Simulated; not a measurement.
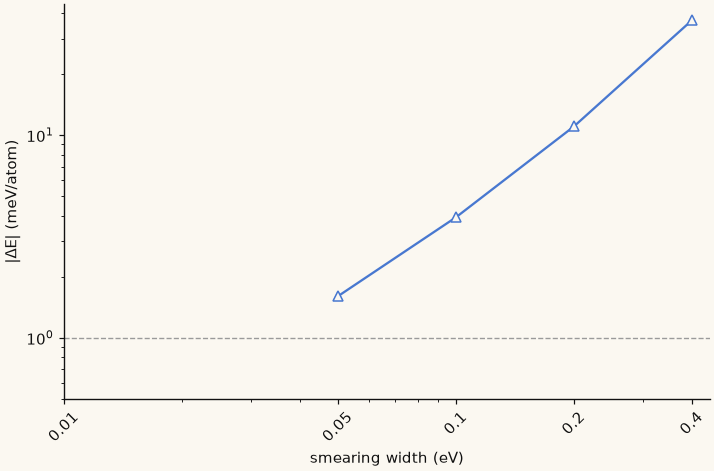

Convergence test: the smearing width is varied and all else is held.
BaHg (Pm-3m, 2 atoms in the cell); the program, DFT PBE, scalar-relativistic, plane waves, PAW; cutoff 420 eV, 5×5×5 k-mesh, Gaussian smearing.
ΔE is the free energy less its value at the smallest setting, 0.01 eV.
Dashed lines or grey bands mark the tolerance: 1 meV/atom.
On logarithmic panels, open markers lie below the reference value and filled ones above.

Q: From which setting is the free energy converged to 1 meV/atom?

A: The free energy at the last setting but one, 0.05 eV, is still more than 1 meV/atom from the smallest setting's value, so the scan doesn't show it converged. It is off by 37 meV/atom at 0.4 eV, 3.9 meV/atom at 0.1 eV and 1.6 meV/atom at 0.05 eV (always below it). The free energy falls with the width because it holds the −TS term of the fractional occupations.

Cost: 5 timed runs behind this (PBE single point; inputs of 2 atoms) needed 1.7 to 2 s of wall time each (median 1.9 s), on 2 threads (processor not recorded). The program was a development build.
